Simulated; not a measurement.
# Structure of KCdF₃

KCdF₃ in the trigonal space group R3̄c; a = 6.179 Å and c = 14.762 Å. This is the relaxed structure, by PBEsol.

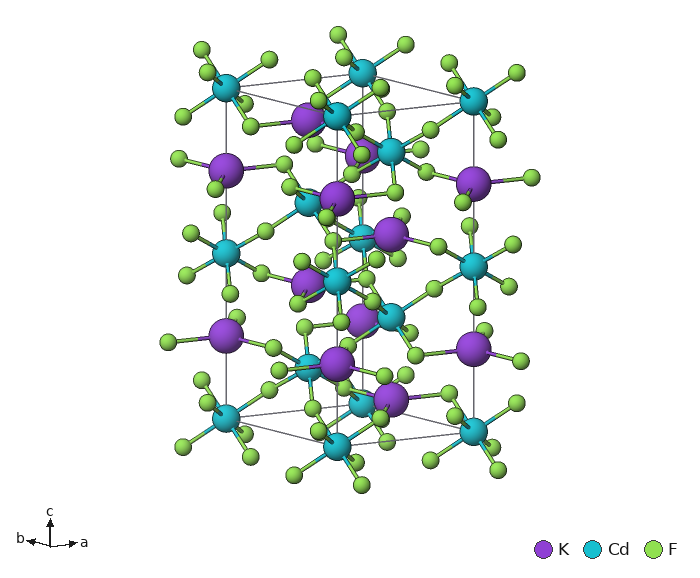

The frame is the conventional cell. Atoms beyond the cell are drawn where they complete the neighbours of those inside.

Around each K lie three F, in a flat triangle, 2.63 Å away. Around each Cd lie six F, at the corners of an octahedron, 2.22 Å away. The CdF₆ octahedra share corners with one another. Each F is bound to two Cd and one K. The bonds link all atoms into one three-dimensional net.

The conventional cell holds 6 formula units in 488.1 Å³, which makes a density of 4.26 g/cm³. The run says nothing on whether this crystal structure is the stable one.

The run (cell relaxation, PBEsol, KCdF3, 10 atoms, k-mesh 6×6×6, cutoff 420 eV) took 14 s on 4 threads of Arm Neoverse V1, shared host.
